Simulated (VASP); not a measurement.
# How k-mesh and PAW data sets change a VASP run on Y, part 2 of 2

A convergence test on Y: the k-mesh and PAW data sets. The series runs use PBE. The atoms of the start are displaced at random from the sites of a P6_3/mmc cell.

VASP 6.6.1, plane waves and PAW; the level of theory is named at each step.

So far. Step 7 (K-mesh: 8 8 5): Against the run before the energy moves by +13.02 meV an atom and the pressure by -0.03 GPa, after 14 cycles in 27 s.

## Step 8: K-mesh: 10 10 6

Level of this step: PBE; plane waves and PAW (Y_sv) (VASP).

Input file INCAR:

```
SYSTEM = Y
PREC = Accurate
ENCUT = 400
EDIFF = 1E-06
NELM = 100
ISMEAR = -1
SIGMA = 0.05
LREAL = .FALSE.
ALGO = Normal
GGA = PE
NBANDS = 17
LASPH = .TRUE.
LORBIT = 11
LWAVE = .FALSE.
LCHARG = .FALSE.
KPAR = 2
ISIF = 2
```

Input file POSCAR:

```
Y
1.0
    3.6474000000      0.0000000000      0.0000000000
   -1.8237000000      3.1587410578      0.0000000000
    0.0000000000      0.0000000000      5.7306000000
Y
2
Direct
    0.3367440000      0.6551140000      0.2512290000
    0.6638400000      0.3408000000      0.7556330000
```

Input file KPOINTS:

```
Automatic mesh
0
Gamma
10 10 6
0 0 0
```

Potentials, in the order of the species: Y_sv (PBE family, release 64).

On the command line:

```sh
$ mpirun -np 2 vasp_std
```

The log of the run:

```text
[... set-up lines as in an earlier step ...]
 entering main loop
       N       E                     dE             d eps       ncg     rms          rms(c)
DAV:   1     0.773620365065E+02    0.77362E+02   -0.10058E+04 10384   0.102E+03
DAV:   2    -0.636098534854E+01   -0.83723E+02   -0.82479E+02 13069   0.237E+02
DAV:   3    -0.131252617675E+02   -0.67643E+01   -0.67149E+01 18561   0.409E+01
DAV:   4    -0.132740463881E+02   -0.14878E+00   -0.14867E+00 12737   0.647E+00
[...]
DAV:  12    -0.128770936029E+02    0.47650E-05   -0.22055E-05 11792   0.417E-02    0.168E-02
DAV:  13    -0.128770952873E+02   -0.16843E-05   -0.37486E-06 12410   0.183E-02    0.184E-03
DAV:  14    -0.128770955161E+02   -0.22887E-06   -0.94507E-08  6838   0.245E-03
   1 F= -.12877096E+02 E0= -.12861938E+02  d E =-.303143E-01
```

Run time: 47 s. Hardware: 2 MPI ranks of Intel Xeon Platinum 8488C (Sapphire Rapids), shared host; peak memory 0.64 GiB.

Parts of OUTCAR (step 8):

```text
  Total        0.0427604     -0.1134475     -0.3329074     -0.0758055      0.0069968     -0.0078173
  in kB        1.0376600     -2.7530124     -8.0786086     -1.8395587      0.1697907     -0.1897022
  external PRESSURE =      -3.2646537 kB  Pullay stress =       0.0000000 kB

 POSITION                                       TOTAL-FORCE (eV/Angst)
 -----------------------------------------------------------------------------------
      0.03351      2.06934      1.43969        -0.075277      0.072449      0.087358
      1.79977      1.07650      4.33023         0.075277     -0.072449     -0.087358
 -----------------------------------------------------------------------------------
    total drift:                                0.000002     -0.000006      0.000002

  FREE ENERGIE OF THE ION-ELECTRON SYSTEM (eV)
  ---------------------------------------------------
  free  energy   TOTEN  =       -12.8770955161 eV

  energy  without entropy=      -12.8467811983  energy(sigma->0) =      -12.86193836

[... 1 part as in an earlier step ...]

[... 2 further parts left out ...]
[key lines of the parts left out:]
E-fermi :   2.9741
```

Against the run before the energy moves by -7.16 meV an atom and the pressure by -0.08 GPa, after 14 cycles in 47 s.

## Step 9: K-mesh: 13 13 7

INCAR is that of step 8.

POSCAR is that of step 8.

Input file KPOINTS:

```
Automatic mesh
0
Gamma
13 13 7
0 0 0
```

On the command line:

```sh
$ mpirun -np 2 vasp_std
```

The log of the run:

```text
[... set-up lines as in an earlier step ...]
 entering main loop
       N       E                     dE             d eps       ncg     rms          rms(c)
DAV:   1     0.776985747585E+02    0.77699E+02   -0.10074E+04 20208   0.102E+03
DAV:   2    -0.634561761617E+01   -0.84044E+02   -0.82792E+02 25498   0.237E+02
DAV:   3    -0.131219031983E+02   -0.67763E+01   -0.67278E+01 36318   0.409E+01
DAV:   4    -0.132726336661E+02   -0.15073E+00   -0.15059E+00 24480   0.647E+00
[...]
DAV:  12    -0.128741413354E+02    0.32715E-05   -0.18894E-05 22933   0.388E-02    0.245E-02
DAV:  13    -0.128741427304E+02   -0.13950E-05   -0.46666E-06 23651   0.207E-02    0.100E-03
DAV:  14    -0.128741429280E+02   -0.19756E-06   -0.11197E-07 13811   0.241E-03
   1 F= -.12874143E+02 E0= -.12856623E+02  d E =-.350404E-01
```

It took 84 s on 2 MPI ranks; peak memory 0.99 GiB.

From OUTCAR (step 9):

```text
  Total        0.0461106     -0.1132911     -0.2564868     -0.0719887      0.0074159     -0.0075235
  in kB        1.1189576     -2.7492166     -6.2241215     -1.7469380      0.1799600     -0.1825710
  external PRESSURE =      -2.6181268 kB  Pullay stress =       0.0000000 kB

 POSITION                                       TOTAL-FORCE (eV/Angst)
 -----------------------------------------------------------------------------------
      0.03351      2.06934      1.43969        -0.066606      0.068249      0.086027
      1.79977      1.07650      4.33023         0.066606     -0.068249     -0.086027
 -----------------------------------------------------------------------------------
    total drift:                                0.000002     -0.000006      0.000002

  FREE ENERGIE OF THE ION-ELECTRON SYSTEM (eV)
  ---------------------------------------------------
  free  energy   TOTEN  =       -12.8741429280 eV

  energy  without entropy=      -12.8391025220  energy(sigma->0) =      -12.85662272

[... 1 part as in an earlier step ...]

[... 2 further parts left out ...]
[key lines of the parts left out:]
E-fermi :   2.9760
```

Against the run before the energy moves by +2.66 meV an atom and the pressure by +0.06 GPa, after 14 cycles in 84 s.

## Step 10: The k-mesh series as a table

This step: convergence of PBE results with the mesh; plane waves and PAW (VASP 6.6.1).

Derived from the runs above.

Differences are taken from the run with 13 13 7. Results of the series, by row:

```csv
setting,status,energy less the reference (meV/atom),pressure (GPa),largest force difference (meV/Å),SCF cycles,wall time (s)
2 2 1,converged,-597.9,-8.531,126.2,12,4
3 3 2,converged,50.01,-0.9686,22.12,14,6.2
4 4 2,converged,23.18,0.5941,24,14,7.2
5 5 3,converged,21.84,-0.1928,30.7,13,9.4
6 6 4,converged,-8.517,-0.2209,3.027,14,15.4
8 8 5,converged,4.503,-0.2486,2.862,14,27
10 10 6,converged,-2.658,-0.3265,8.671,14,47
13 13 7,converged,0,-0.2618,0,14,84
```

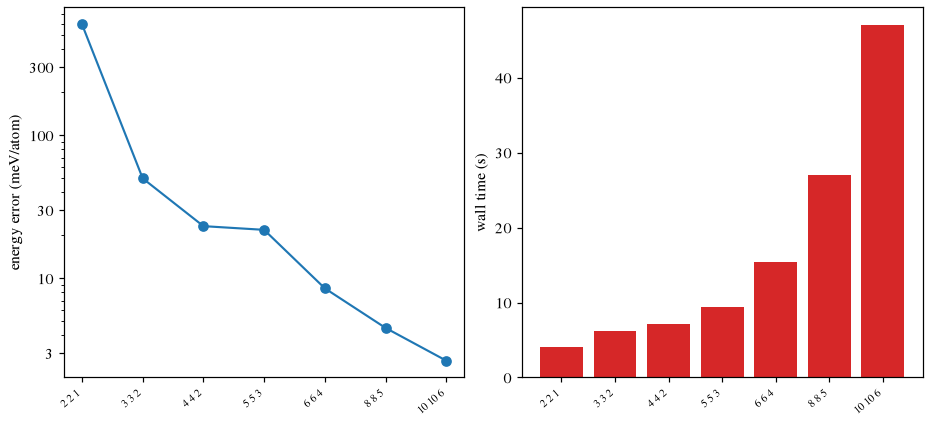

The energy error in size, against the reference run (errors under 0.01 are drawn at 0.01), and the wall time by setting.

## Step 11: PAW data sets: minimal 64: Y sv

This step: PBE; plane waves and PAW (Y_sv) (VASP 6.6.1).

Data sets differ in which electrons are valence and how hard the partial waves are.

INCAR is that of step 9.

POSCAR is that of step 9.

Input file KPOINTS:

```
Automatic mesh
0
Gamma
7 7 4
0 0 0
```

On the command line:

```sh
$ mpirun -np 2 vasp_std
```

The log of the run:

```text
[... set-up lines as in an earlier step ...]
 entering main loop
       N       E                     dE             d eps       ncg     rms          rms(c)
DAV:   1     0.770319416248E+02    0.77032E+02   -0.10091E+04  3390   0.102E+03
DAV:   2    -0.624863458441E+01   -0.83281E+02   -0.82013E+02  4198   0.235E+02
DAV:   3    -0.131452620985E+02   -0.68966E+01   -0.68440E+01  6137   0.409E+01
DAV:   4    -0.132839313867E+02   -0.13867E+00   -0.13858E+00  4058   0.642E+00
DAV:   5    -0.132872772268E+02   -0.33458E-02   -0.33453E-02  5034   0.752E-01    0.329E+01
DAV:   6    -0.129517400502E+02    0.33554E+00   -0.43804E-01  3625   0.422E+00    0.205E+01
DAV:   7    -0.128944863976E+02    0.57254E-01   -0.87023E-01  4273   0.550E+00    0.184E+00
DAV:   8    -0.128831097396E+02    0.11377E-01   -0.16569E-01  4231   0.236E+00    0.127E+00
DAV:   9    -0.128823485990E+02    0.76114E-03   -0.29488E-03  5203   0.348E-01    0.281E-01
DAV:  10    -0.128823694878E+02   -0.20889E-04   -0.14213E-03  3751   0.341E-01    0.279E-01
DAV:  11    -0.128823384001E+02    0.31088E-04   -0.73454E-05  4429   0.687E-02    0.424E-02
DAV:  12    -0.128823361300E+02    0.22701E-05   -0.23373E-05  3759   0.427E-02    0.421E-02
DAV:  13    -0.128823364217E+02   -0.29171E-06   -0.60960E-06  3775   0.234E-02
   1 F= -.12882336E+02 E0= -.12867381E+02  d E =-.299111E-01
```

It took 17 s on 2 MPI ranks; peak memory 0.4 GiB.

Parts of OUTCAR (step 11):

```text
   k-points           NKPTS =     99   k-points in BZ     NKDIM =     99   number of bands    NBANDS=     17

   NELECT =      22.0000    total number of electrons

 E-fermi :   2.9827

 k-point     1 :       0.0000    0.0000    0.0000
  band No.  band energies     occupation
    ...
      6     -19.4508      2.00000
      7     -19.4435      2.00000
      8     -19.4095      2.00000
      9      -1.7042      2.00000
     10       1.1209      2.00000
     11       3.8389      0.00000
     12       4.6896      0.00000
     13       4.7524      0.00000
     14       4.9713      0.00000
     15       5.2637      0.00000
    ...

  Total        0.0914178     -0.0763368     -0.2726645     -0.0786176      0.0064413     -0.0063954
  in kB        2.2184212     -1.8524515     -6.6167031     -1.9078011      0.1563107     -0.1551969
  external PRESSURE =      -2.0835778 kB  Pullay stress =       0.0000000 kB

 POSITION                                       TOTAL-FORCE (eV/Angst)
 -----------------------------------------------------------------------------------
      0.03351      2.06934      1.43969        -0.079177      0.079390      0.084148
      1.79977      1.07650      4.33023         0.079177     -0.079390     -0.084148
 -----------------------------------------------------------------------------------
    total drift:                                0.000002     -0.000006      0.000002

  FREE ENERGIE OF THE ION-ELECTRON SYSTEM (eV)
  ---------------------------------------------------
  free  energy   TOTEN  =       -12.8823364217 eV

  energy  without entropy=      -12.8524253267  energy(sigma->0) =      -12.86738087

[... 7 parts as in an earlier step ...]

[... 9 further parts left out ...]
```

The k-mesh is coarse for a metal.

Numbers from this step:

```yaml
electronic_steps: 13
irreducible_k_points: 99
free_energy_toten: -12.88 eV
energy_at_zero_smearing: -12.87 eV
fermi_energy: 2.983 eV
pressure: -0.2084 GPa
```

The series starts at -6.4337 eV an atom and -0.21 GPa, after 13 cycles in 17 s.

## Step 12: PAW data sets: recommended 54: Y sv

INCAR is that of step 11.

POSCAR is that of step 11.

KPOINTS is that of step 11.

PAW data sets: Y_sv (PBE family, release 54).

On the command line:

```sh
$ mpirun -np 2 vasp_std
```

The log of the run:

```text
[... set-up lines as in an earlier step ...]
 entering main loop
       N       E                     dE             d eps       ncg     rms          rms(c)
[... 13 cycles as in an earlier step ...]
   1 F= -.12882336E+02 E0= -.12867381E+02  d E =-.299111E-01
```

Elapsed: 17 s, on 2 MPI ranks; peak memory 0.4 GiB; 31 s of CPU time.

Parts of OUTCAR (step 12):

```text
[... 6 parts as in an earlier step ...]

[... 1 further part left out ...]
[key lines of the parts left out:]
E-fermi :   2.9827
```

With 22 valence electrons the pressure is -0.21 GPa, +0.00 GPa from the first of the series, after 13 cycles in 17 s.

## Step 13: PAW data sets: GW 64: Y sv GW

This step: PBE; plane waves and PAW (Y_sv_GW) (VASP 6.6.1).

INCAR, as its differences from that of step 12:

```diff
@@ -2,3 +2,3 @@
 PREC = Accurate
-ENCUT = 400
+ENCUT = 450
 EDIFF = 1E-06
```

POSCAR is that of step 12.

KPOINTS is that of step 12.

Potentials, in the order of the species: Y_sv_GW (PBE family, release 64).

On the command line:

```sh
$ mpirun -np 2 vasp_std
```

The log of the run:

```text
[... set-up lines as in an earlier step ...]
 entering main loop
       N       E                     dE             d eps       ncg     rms          rms(c)
DAV:   1     0.174277642112E+03    0.17428E+03   -0.10710E+04  3366   0.105E+03
DAV:   2    -0.433883641041E+01   -0.17862E+03   -0.17579E+03  5540   0.373E+02
DAV:   3    -0.178208891318E+02   -0.13482E+02   -0.13369E+02  4437   0.823E+01
DAV:   4    -0.180648593077E+02   -0.24397E+00   -0.24271E+00  5039   0.173E+01
[...]
DAV:  12    -0.171611753841E+02    0.28398E-05   -0.72450E-06  4638   0.263E-02    0.159E+00
DAV:  13    -0.171611979496E+02   -0.22565E-04   -0.35077E-05  5350   0.691E-02    0.268E-01
DAV:  14    -0.171611987073E+02   -0.75767E-06   -0.80717E-07  3284   0.858E-03
   1 F= -.17161199E+02 E0= -.17146265E+02  d E =-.298670E-01
```

Run time: 30 s. Hardware: 2 MPI ranks; peak memory 0.49 GiB.

OUTCAR, selected parts (step 13):

```text
  Total       -0.0127020     -0.1765757     -0.3707412     -0.0797582      0.0080140     -0.0060392
  in kB       -0.3082381     -4.2849318     -8.9967131     -1.9354794      0.1944754     -0.1465519
  external PRESSURE =      -4.5299610 kB  Pullay stress =       0.0000000 kB

 POSITION                                       TOTAL-FORCE (eV/Angst)
 -----------------------------------------------------------------------------------
      0.03351      2.06934      1.43969        -0.071906      0.068873      0.061133
      1.79977      1.07650      4.33023         0.071906     -0.068873     -0.061133
 -----------------------------------------------------------------------------------
    total drift:                                0.000250      0.000337     -0.000332

  FREE ENERGIE OF THE ION-ELECTRON SYSTEM (eV)
  ---------------------------------------------------
  free  energy   TOTEN  =       -17.1611987073 eV

  energy  without entropy=      -17.1313317132  energy(sigma->0) =      -17.14626521

[... 1 part as in an earlier step ...]

[... 2 further parts left out ...]
[key lines of the parts left out:]
E-fermi :   6.0843
```

With 22 valence electrons the pressure is -0.45 GPa, -0.24 GPa from the first of the series, after 14 cycles in 30 s.

## Step 14: The PAW data sets series as a table

This step: convergence of PBE results with the datasets; plane waves and PAW (VASP 6.6.1).

No new run; the numbers come from the runs before.

Differences are taken from the run with minimal 64: Y_sv. Results of the series, by row:

```
                     setting     status  pressure (GPa)  largest force difference (meV/Å)  SCF cycles  wall time (s)
    minimal 64: Y_sv, 400 eV  converged         -0.2084                                 0          13           17.4
recommended 54: Y_sv, 400 eV  converged         -0.2084                                 0          13           17.2
      gw 64: Y_sv_GW, 450 eV  converged          -0.453                             23.02          14             30
```

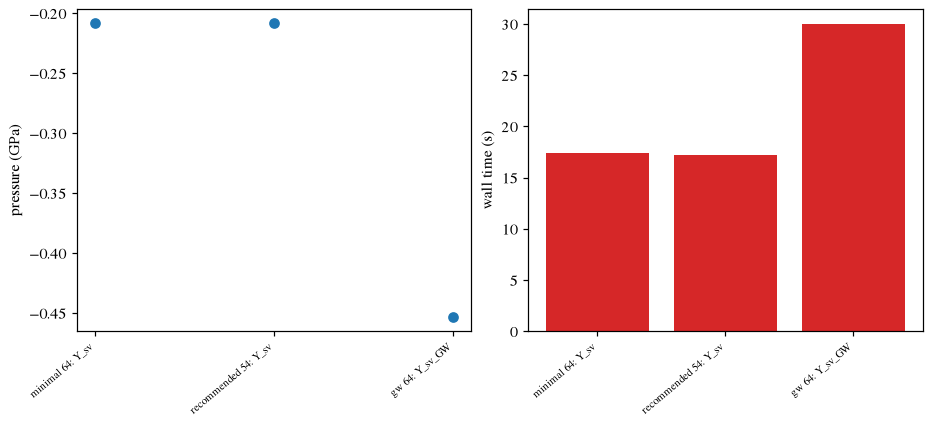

The pressure and the wall time by setting.

## Step 15: What came out

```json
{"k-mesh from which the energy stays within 10 meV/atom of the reference": "6 6 4", "k-mesh from which the energy stays within 1 meV/atom of the reference": "none before the reference itself", "k-mesh from which the pressure stays within 0.2 GPa of the reference": "5 5 3", "spread of the pressure over the k-mesh": "9.13 GPa", "spread of the energy over the k-mesh": "648 meV/atom", "spread of the pressure over the PAW data sets": "0.245 GPa"}
```

**Reading.** No run before the reference (13 13 7) settles within 1 meV an atom of it; the nearest step is off by -2.7 meV an atom, -0.06 GPa, 8.7 meV/Å in forces. The pressure holds within 0.2 GPa from 5 5 3 on. The energy swings above and below the reference, since the sum over k-points is not variational. A metal's Fermi surface slows this convergence. The choice of data set moves the pressure between -0.45 GPa (gw 64: Y_sv_GW) and -0.21 GPa (minimal 64: Y_sv); the cutoffs differ too (400 and 450 eV). Differences are taken from the run with 13 13 7, which is itself not the exact limit. Data sets differ in their zero of energy, so energies are not compared. The runs at 2 2 1; 3 3 2 are over 30 meV an atom or 2 GPa off and describe the material poorly.

[Lines on the potential files, build, host, timing and source positions are cut from VASP's logs without a mark.]

[Logs are printed without paths, hosts, clocks, repeated set-up lines and the standing remarks that a program may print on its own settings, such as how far it seeks lower states.]

[Hosts, paths, dates, database ids (printed as entryN), source tags and the programs' standing remarks are cut or masked in the printed files.]

[A measured line is paired with the nearest computed mode of its activity, which favours agreement.]

[In band tables of VASP the shares of atoms and orbitals are scaled to a sum of 1 inside the atoms' spheres.]
